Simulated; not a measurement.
## Single-point calculation of Ta₃N₅

The run: single-point calculation of Ta₃N₅ (Cmcm, 16 atoms in the cell). Method and program: DFT PBEsol, scalar-relativistic, plane waves, PAW, no spin polarisation.

The structure derives from an entry of the Crystallography Open Database. It belongs to a series of runs on one base structure; here: the database's cell and atoms. Figures and captions count atoms from 1; the log counts them from 0 in places.

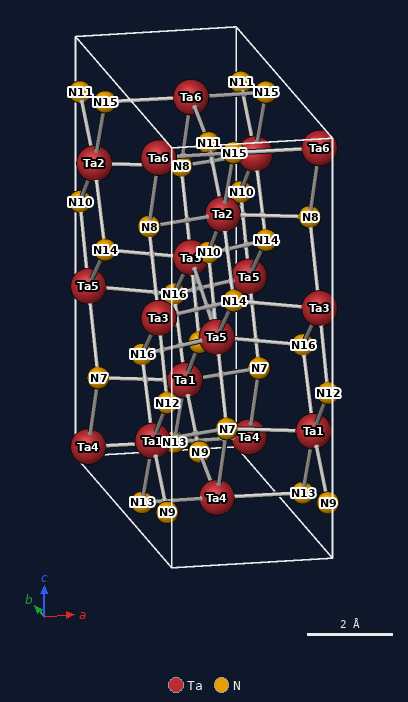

The input geometry (ball-and-stick view of the cell 2 times as large as that of the calculation, set on its symmetry axes, seen slightly off an axis; atoms are numbered from 1 in the order of the input). An atom can appear more than once, as a periodic image.

## Input file
```yaml
crystal:
  lattice:
    - [1.9431, -5.1059, 0.0]
    - [1.9431, 5.1059, 0.0]
    - [0.0, 0.0, 10.2624]
  atoms:
    - { symbol: Ta, position: [0.8029, 0.1971, 0.25] }
    - { symbol: Ta, position: [0.1971, 0.8029, 0.75] }
    - { symbol: Ta, position: [0.86545, 0.13455, 0.55906] }
    - { symbol: Ta, position: [0.13455, 0.86545, 0.05906] }
    - { symbol: Ta, position: [0.13455, 0.86545, 0.44094] }
    - { symbol: Ta, position: [0.86545, 0.13455, 0.94094] }
    - { symbol: "N", position: [0.23678, 0.76322, 0.25] }
    - { symbol: "N", position: [0.76322, 0.23678, 0.75] }
    - { symbol: "N", position: [0.95299, 0.04701, 0.11949] }
    - { symbol: "N", position: [0.04701, 0.95299, 0.61949] }
    - { symbol: "N", position: [0.04701, 0.95299, 0.88051] }
    - { symbol: "N", position: [0.95299, 0.04701, 0.38051] }
    - { symbol: "N", position: [0.69138, 0.30862, 0.07378] }
    - { symbol: "N", position: [0.30862, 0.69138, 0.57378] }
    - { symbol: "N", position: [0.30862, 0.69138, 0.92622] }
    - { symbol: "N", position: [0.69138, 0.30862, 0.42622] }
basis:
  ecutwfc: 420
kpoints:
  mp_grid: { grid: [8, 8, 4] }
hamiltonian:
  xc: pbesol
scf:
  occupations: { method: gaussian, width: 0.02 }
output:
  forces: true
  stress: true
  eigenvalues: true
  populations: true
```

Hardware: 4 threads of Arm Neoverse V2, 24 GiB of memory available, shared host.

Launched with:
```bash
dft run input.yaml --threads 4 --pin off --max-ram 10240MiB --backend cpu --events-out ev --progress --plain --runs-dir out
```

## The program's output
```
Engine: dft, aarch64-unknown-linux-gnu
Pseudopotentials: kind: paw
Pseudopotential: Ta, paw, valence charge 13, recommended cutoff 420 eV (normal), Ta.paw
Pseudopotential: N, paw, valence charge 5, recommended cutoff 420 eV (normal), N.paw
Functional definition: PBEsol
  exchange = pbesol_x
  correlation = pbesol_c
Crystal: 16 atoms, lattice volume = 203.632 Å³
Basis set: ecut = 420 eV, 3985 PW (Γ), exchange–correlation on 80×80×144 points (8 copies of the dense FFT grid, shifted against one another)
Bands: 80, of which v1, the nominal top of the filled ones, is band 64 counted from 1 (63 counted from 0)
Symmetry: 8 space group operations
Space group: Cmcm (ITA 63), of the structure as read, at distance tolerance 5.9e-5 Å
k-points: 63 of 256
Non-local potential: Ta, projectors of the file, l = 0: 3, l = 1: 2, l = 2: 2, l = 3: 1
Non-local potential: N, projectors of the file, l = 0: 2, l = 1: 2, l = 2: 1
PAW form: soft (Blöchl's): semilocal exchange-correlation on the pseudo side does not see the compensation charge
PAW frozen core: Ta, regenerated for the run's functional, and the local potential with it (the file was generated under x = pbe(κ = 0.804, μ = 0.2195149727645171), c = pbe(β = 0.06672455060314922))
PAW frozen core: N, regenerated for the run's functional, and the local potential with it (the file was generated under x = pbe(κ = 0.804, μ = 0.2195149727645171), c = pbe(β = 0.06672455060314922))
PAW one-centre angular grid: Ta, 590 points (default); XC on 64 Gauss nodes
PAW one-centre angular grid: N, 110 points (default); XC on 64 Gauss nodes
Initial density: superposition of atomic densities (neutral atoms: chi_scale 0, normalization atom), corrected by the library's trained network
Initial wavefunctions: pseudopotential atomic-orbital guess
Functional: x = pbesol(κ = 0.804, μ = 0.12345679012345678), c = pbesol(β = 0.046)
SCF iter   1: F=—  HF=-62642.139013 eV  |F-HF|=—  |Δ(HF+E_count)|=         —  Δρ=1.25e-2  dr2=2.65e-1  ethr=1.77e-3  ⟨swp⟩=7.2  Hψ=19135  notcnv=0  defer=158
preconditioner: auto → Resta (q_TF=auto, 2.525 Å⁻¹)  ε∞=7.4  [insulator: Δε(μ)=1.028 eV  Ē_g=9.216 eV  σ=0.020 eV  W_gap=1.00  n_scr=56 (ndim 8)  ℏωp=23.3 eV  f_vac=0.062  D(μ)=0.00/eV (n_scr^D=0)  ε∞_Penn≈7.4]
SCF iter   2: F=—  HF=-62642.080154 eV  |F-HF|=—  |Δ(HF+E_count)|=   5.89e-2  Δρ=3.68e-3  dr2=1.93e-2  ethr=2.07e-4  ⟨swp⟩=2.0  Hψ=8325  notcnv=0  defer=613
SCF iter   3: F=—  HF=-62642.078067 eV  |F-HF|=—  |Δ(HF+E_count)|=   2.09e-3  Δρ=2.03e-3  dr2=5.81e-3  ethr=1.51e-5  ⟨swp⟩=2.0  Hψ=6690  notcnv=0  defer=614
SCF iter   4: F=—  HF=-62642.077895 eV  |F-HF|=—  |Δ(HF+E_count)|=   1.72e-4  Δρ=9.30e-4  dr2=1.78e-3  ethr=4.54e-6  ⟨swp⟩=2.4  Hψ=6649  notcnv=0  defer=614
SCF iter   5: F=—  HF=-62642.077754 eV  |F-HF|=—  |Δ(HF+E_count)|=   1.41e-4  Δρ=2.29e-4  dr2=1.40e-4  ethr=1.39e-6  ⟨swp⟩=2.2  Hψ=6581  notcnv=0  defer=614
SCF iter   6: F=—  HF=-62642.077803 eV  |F-HF|=—  |Δ(HF+E_count)|=   4.93e-5  Δρ=4.99e-5  dr2=1.33e-5  ethr=1.10e-7  ⟨swp⟩=2.0  Hψ=6825  notcnv=0  defer=614
SCF iter   7: F=—  HF=-62642.077695 eV  |F-HF|=—  |Δ(HF+E_count)|=   1.09e-4  Δρ=2.03e-5  dr2=1.62e-6  ethr=1.04e-8  ⟨swp⟩=2.1  Hψ=7001  notcnv=0  defer=614
SCF iter   8: F=—  HF=-62642.077696 eV  |F-HF|=—  |Δ(HF+E_count)|=   1.68e-6  Δρ=1.42e-5  dr2=5.08e-7  ethr=1.27e-9  ⟨swp⟩=2.1  Hψ=6946  notcnv=0  defer=614
SCF iter   9: F=-62642.077696 eV  HF=-62642.077696 eV  |F-HF|=7.95e-9  |Δ(HF+E_count)|=   1.01e-7  Δρ=5.97e-6  dr2=9.13e-8  ethr=7.81e-11  ⟨swp⟩=11.0  Hψ=24304  notcnv=0
SCF 1 converged in 9 iterations: F = -62642.077696 eV  dr2 = 9.13e-8
  greatest PAW one-centre occupation: 1.000 electrons in one spin orbital (limit 2), on the Ta atom at site 1 (counted from 0), in its partial waves of l = 0
```

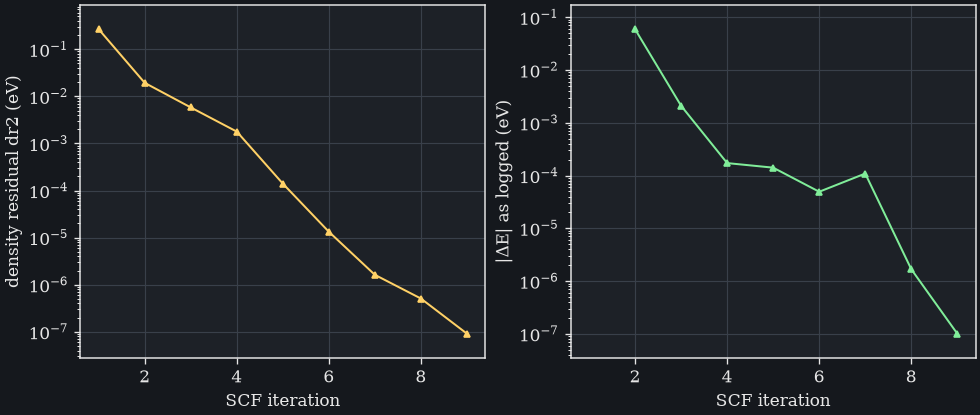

Convergence of the self-consistent field: density residual dr2 and size of the energy change against the SCF iteration. The residual falls at every step.

```
SCF converged after 9 iterations
Free energy (F): -62642.077696 eV
Harris-Foulkes:  -62642.077696 eV  (|F-HF|=7.95e-9)
Internal energy: -62642.077696 eV  (E = F + TS)
E sigma→0 (E₀):  -62642.077696 eV
Fermi energy:    12.425887 eV
--- Per-component energies (eV) ---
  E_band       = -1007.675593
  E_kinetic    = 3489.449456
  E_local      = -7476.782915  (includes V_loc(G=0)·N_el)
  E_nonlocal   = 560.927613
  E_hartree    = 2639.999914
  E_xc         = -1893.539543
  E_vxc        = -1977.863379  (∫ρ·V_xc dr)
  E_paw        = -50860.258258  (= ΣΔE_a)
  E_vpaw       = -883.410217  (= ΣTr[D̂ρ^β])
  E_aug_tail   = 0.001707  (compensation charges beyond the density's cutoff)
  E_ewald      = -9103.438537
  E_core_change = 1.562867  (= ΣΔE_core)
  E_smearing   = -0.000000  (= −TS)
  E_closure    = 0.000000  (closes the sum)
  Σ components = -62642.077696   (vs F -62642.077696, Δ=0.00e0)
--- Forces (eV/Å), atoms counted from 1 ---
  atom   1  Ta    -0.00000000     0.18243494     0.00000000
  atom   2  Ta     0.00000000    -0.18243494    -0.00000000
  atom   3  Ta     0.00000000    -0.07929267     0.05574582
  atom   4  Ta    -0.00000000     0.07929267     0.05574582
  atom   5  Ta    -0.00000000     0.07929267    -0.05574582
  atom   6  Ta     0.00000000    -0.07929267    -0.05574582
  atom   7  N     -0.00000000    -0.00488145     0.00000000
  atom   8  N      0.00000000     0.00488145    -0.00000000
  atom   9  N     -0.00000000    -0.12181743    -0.02670704
  atom  10  N      0.00000000     0.12181743    -0.02670704
  atom  11  N      0.00000000     0.12181743     0.02670704
  atom  12  N     -0.00000000    -0.12181743     0.02670704
  atom  13  N     -0.00000000    -0.00465833    -0.05962357
  atom  14  N      0.00000000     0.00465833    -0.05962357
  atom  15  N      0.00000000     0.00465833     0.05962357
  atom  16  N     -0.00000000    -0.00465833     0.05962357
  max |Σ_I F_I| component: 3.90e-17 eV/Å
--- Stress (GPa, compression-positive) ---
       -1.364319      -0.000000       0.000000
       -0.000000      -0.700631       0.000000
        0.000000       0.000000      -0.983418
  P = ⅓ Tr σ = -1.0161 GPa (-10.161 kbar)
--- Band table (eV; the first three rows and the last of 63) ---
  k-point 0: bands = ["-56.1848", "-56.1839", "-56.0413", "-56.0406", "-56.0163", "-56.0161", "-22.9504", "-22.9352", "-22.8974", "-22.7700", "-22.7603", "-22.7497", "-22.7429", "-22.7232", "-22.6117", "-22.6082", "-22.5809", "-22.5671", "-22.5652", "-22.5638", "-22.5508", "-22.5062", "-22.4563", "-22.4360", "-3.6694", "-2.7961", "-2.5624", "-1.9506", "-1.7746", "-1.6972", "-1.2552", "-1.1604", "-0.9300", "-0.8923", "5.9952", "6.3855", "6.7263", "6.8861", "6.9595", "7.1480", "7.1635", "7.2998", "7.4773", "7.5174", "7.5771", "7.6289", "7.9174", "7.9577", "8.3420", "8.5755", "8.8614", "8.9023", "9.2864", "9.4932", "10.0831", "10.1243", "10.4039", "10.7148", "10.8417", "10.8872", "10.9924", "11.3060", "11.5346", "11.8012", "13.2349", "13.5539", "13.9399", "14.2534", "14.5747", "14.8068", "14.9250", "15.3213", "15.5083", "15.5931", "15.8091", "15.8769", "16.2251", "17.1153", "17.1928", "17.4610"]
  k-point 1: bands = ["-56.1847", "-56.1841", "-56.0412", "-56.0407", "-56.0163", "-56.0161", "-22.9478", "-22.9373", "-22.8881", "-22.8125", "-22.7580", "-22.7458", "-22.7235", "-22.7197", "-22.6077", "-22.5957", "-22.5869", "-22.5694", "-22.5613", "-22.5601", "-22.5519", "-22.5132", "-22.4550", "-22.4416", "-3.5924", "-3.0587", "-2.3545", "-2.0242", "-1.7189", "-1.6739", "-1.2344", "-1.1113", "-1.0072", "-0.9102", "6.1025", "6.3874", "6.6282", "6.8524", "6.9109", "6.9864", "7.0757", "7.3001", "7.3977", "7.6039", "7.7847", "7.7921", "7.8498", "7.9182", "8.3513", "8.4749", "8.8123", "8.9234", "9.3625", "9.8630", "10.1263", "10.1843", "10.4635", "10.5573", "10.7758", "10.9208", "11.0982", "11.2496", "11.4484", "11.4703", "13.2998", "13.5204", "14.0693", "14.2991", "14.5282", "14.6186", "15.0034", "15.3342", "15.4087", "15.5840", "15.6665", "15.8370", "16.5268", "17.1644", "17.3142", "17.3858"]
  k-point 2: bands = ["-56.1844", "-56.1844", "-56.0410", "-56.0410", "-56.0162", "-56.0162", "-22.9424", "-22.9424", "-22.8587", "-22.8587", "-22.7522", "-22.7522", "-22.7150", "-22.7150", "-22.5979", "-22.5979", "-22.5793", "-22.5793", "-22.5551", "-22.5551", "-22.5368", "-22.5368", "-22.4503", "-22.4503", "-3.3743", "-3.3743", "-2.1603", "-2.1603", "-1.6631", "-1.6631", "-1.1423", "-1.1423", "-1.0016", "-1.0016", "6.3728", "6.3728", "6.5104", "6.5104", "6.9795", "6.9795", "7.0939", "7.0939", "7.5762", "7.5762", "7.7628", "7.7628", "7.9998", "7.9998", "8.4608", "8.4608", "8.6730", "8.6730", "9.9864", "9.9864", "10.1007", "10.1007", "10.6093", "10.6093", "10.7907", "10.7907", "11.1014", "11.1014", "11.2679", "11.2679", "13.4249", "13.4249", "14.3170", "14.3170", "14.4128", "14.4128", "15.2357", "15.2357", "15.3319", "15.3319", "15.7896", "15.7896", "16.9074", "16.9074", "17.3816", "17.3816"]
  k-point 62: bands = ["-56.1843", "-56.1843", "-56.0322", "-56.0322", "-56.0251", "-56.0251", "-22.9425", "-22.9425", "-22.7703", "-22.7703", "-22.7631", "-22.7631", "-22.7567", "-22.7567", "-22.6348", "-22.6348", "-22.6190", "-22.6190", "-22.5292", "-22.5292", "-22.4924", "-22.4924", "-22.4823", "-22.4823", "-2.9633", "-2.9633", "-2.2826", "-2.2826", "-1.7806", "-1.7806", "-1.4849", "-1.4849", "-0.8932", "-0.8932", "6.1875", "6.1875", "6.5222", "6.5222", "6.8201", "6.8201", "7.0708", "7.0708", "7.7420", "7.7420", "7.9113", "7.9113", "7.9406", "7.9406", "9.0368", "9.0368", "9.6175", "9.6175", "9.6229", "9.6229", "9.6928", "9.6928", "10.1147", "10.1147", "10.4968", "10.4968", "10.6240", "10.6240", "11.2227", "11.2227", "13.3725", "13.3725", "14.5016", "14.5016", "14.7839", "14.7839", "15.2597", "15.2597", "15.7047", "15.7047", "15.9912", "15.9912", "16.3799", "16.3799", "17.1518", "17.1518"]
--- Löwdin populations: 16 sites ---
  site symbol       q [e]
     0     Ta     11.6234
     1     Ta     11.6234
     2     Ta     11.6470
     3     Ta     11.6470
     4     Ta     11.6470
     5     Ta     11.6470
     6      N      5.8101
     7      N      5.8101
     8      N      5.7077
     9      N      5.7077
    10      N      5.7077
    11      N      5.7077
    12      N      5.7887
    13      N      5.7887
    14      N      5.7887
    15      N      5.7887
  spilling = 0.004371 (of n_electrons = 128.000000)
```

## File populations.tsv
```
# site	symbol	l	j	q
# orbitals = lowdin
# n_electrons = 128.000000
# spilling = 0.004371
0	Ta	0_5S	-	1.957186
0	Ta	0_6S	-	0.520351
0	Ta	1_5P	-	5.975714
0	Ta	2_5D	-	3.170168
1	Ta	0_5S	-	1.957186
1	Ta	0_6S	-	0.520351
1	Ta	1_5P	-	5.975714
1	Ta	2_5D	-	3.170168
2	Ta	0_5S	-	1.956330
2	Ta	0_6S	-	0.518439
2	Ta	1_5P	-	5.974971
2	Ta	2_5D	-	3.197279
3	Ta	0_5S	-	1.956330
3	Ta	0_6S	-	0.518439
3	Ta	1_5P	-	5.974971
3	Ta	2_5D	-	3.197279
4	Ta	0_5S	-	1.956330
4	Ta	0_6S	-	0.518439
4	Ta	1_5P	-	5.974971
4	Ta	2_5D	-	3.197279
5	Ta	0_5S	-	1.956330
5	Ta	0_6S	-	0.518439
5	Ta	1_5P	-	5.974971
5	Ta	2_5D	-	3.197279
6	N	0_2S	-	1.532088
6	N	1_2P	-	4.278015
7	N	0_2S	-	1.532088
7	N	1_2P	-	4.278015
8	N	0_2S	-	1.533708
8	N	1_2P	-	4.173966
9	N	0_2S	-	1.533708
9	N	1_2P	-	4.173966
10	N	0_2S	-	1.533708
10	N	1_2P	-	4.173966
11	N	0_2S	-	1.533708
11	N	1_2P	-	4.173966
12	N	0_2S	-	1.519716
12	N	1_2P	-	4.268950
13	N	0_2S	-	1.519716
13	N	1_2P	-	4.268950
14	N	0_2S	-	1.519716
14	N	1_2P	-	4.268950
15	N	0_2S	-	1.519716
15	N	1_2P	-	4.268950
```

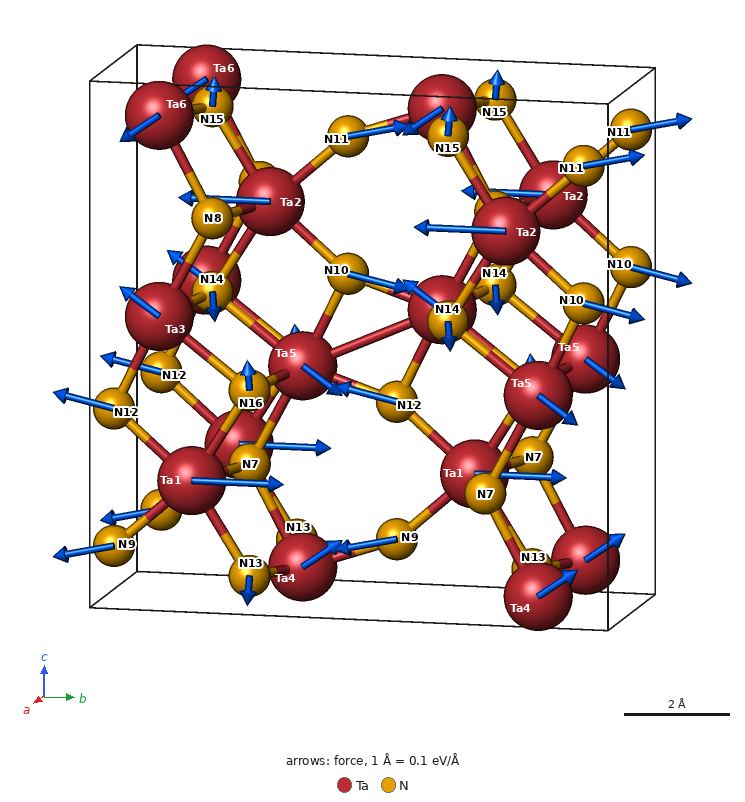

Forces on the atoms as blue arrows (ball-and-stick view of the cell 2 times as large as that of the calculation, set on its symmetry axes, seen slightly off an axis; atoms are numbered from 1 in the order of the input); the smallest are left out. The largest act on Ta1, Ta2 (0.18 eV/Å); N9, N10, N11, N12 (0.12 eV/Å); Ta3, Ta4, Ta5, Ta6 (0.10 eV/Å); N13, N14, N15, N16 (0.06 eV/Å). The geometry is not a stationary point of this energy.

## Summary

- outcome: converged
- space group (tolerance 0.01 Å): Cmcm (63)
- electrons treated: 128
- free energy: −62642.0777 eV
- Fermi energy: 12.426 eV
- gap on the k-point mesh: 1.14 eV
- pressure: −1.02 GPa
- largest force (length of the vector): 0.182 eV/Å
- wall time: 22 s (CPU time 88 s)
- peak memory: 1.1 GiB

## Remarks

Spin–orbit coupling is left out, which matters for Ta.
